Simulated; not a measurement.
# Cubic BN: how the functional changes the phonons

BN in the cubic space group F4̄3m. Each set was computed at the lattice constants that its functional gives at zero pressure. Both runs share their settings: phonons by linear response on a 4 × 4 × 4 mesh of wavevectors (a plane-wave cutoff of 420 eV and 12 × 12 × 12 k-points).

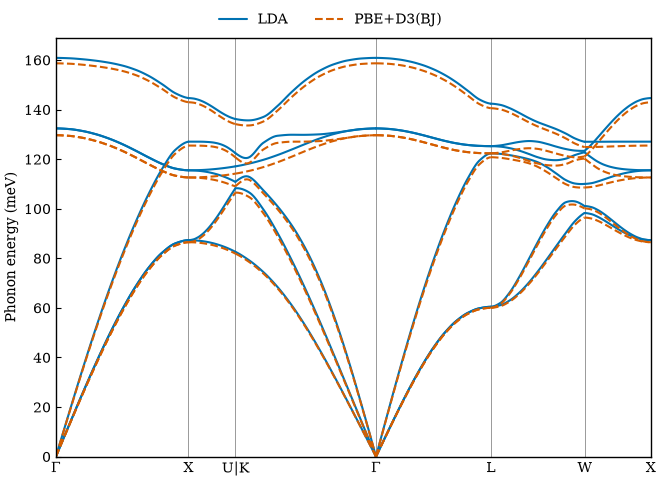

| functional | lattice constants | highest frequency on the path |
| --- | --- | --- |
| LDA | a = 3.581 Å | 160.9 meV |
| PBE+D3(BJ) | a = 3.607 Å | 158.7 meV |

LDA has the smaller cell and the higher top frequency, PBE+D3(BJ) the larger cell and the lower: 2.2 % more volume goes with a top frequency 1.4 % lower. At X the lowest branch lies at 87.3 meV (LDA) and 86.5 meV (PBE+D3(BJ)).

What the underlying runs cost (BN, 2 atoms, k-mesh 12×12×12, cutoff 420 eV, q-mesh 4×4×4), on shared hosts:

| run | level | hardware | wall time |
| --- | --- | --- | --- |
| DFPT phonons | LDA | 4 threads of Arm Neoverse V2 | 24 s |
| DFPT phonons and Raman tensors | PBE+D3(BJ) | 4 threads of Intel Xeon 6975P-C (Granite Rapids) | 85 s |
